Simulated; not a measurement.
# How LiH absorbs light

LiH (space group Fm3̄m, No. 225), with a = 4.074 Å. The program computed the response with PBE, from independent transitions between the bands, on a mesh of 10 × 10 × 10 k-points, with Gaussian lines of 0.25 eV full width. The curve follows from the dielectric function.

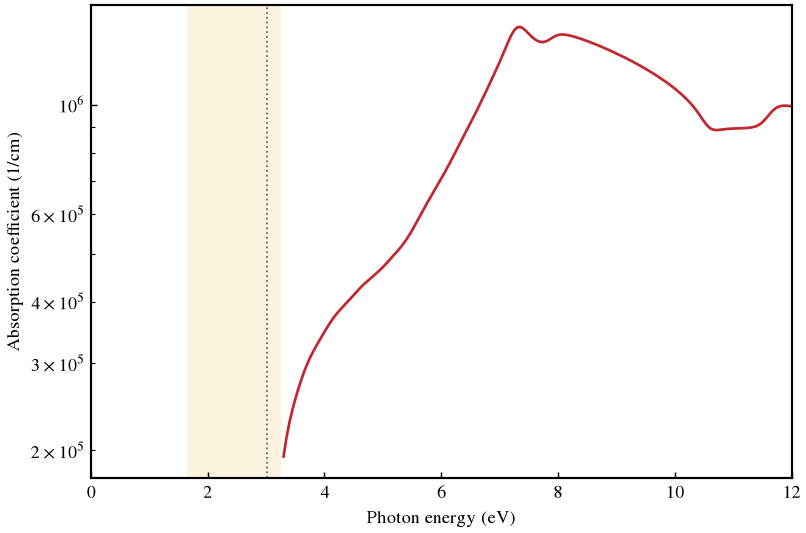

The dotted line marks the smallest vertical gap on the mesh, 3.02 eV. The absorption curve is drawn from 3.3 eV on, since nearer the gap the width of the lines shapes it. At 4.5 eV the coefficient is 410000 per cm, so the intensity falls to 1/e within 24.3 nm. Visible light is shaded.

Small bumps, above all near the onset, can be left over from the k-mesh. The attraction between electron and hole is left out; it would move strength to lower energies. Local fields are left out too. The gap of PBE is as a rule too small: direct transitions that show just above it here may need more energy in the real crystal.

Measured cost: 1.1 s on 4 threads of Arm Neoverse V2, shared host (SCF and optical response, PBE, LiH, 2 atoms, k-mesh 9×9×9, cutoff 420 eV, dense mesh 10×10×10).
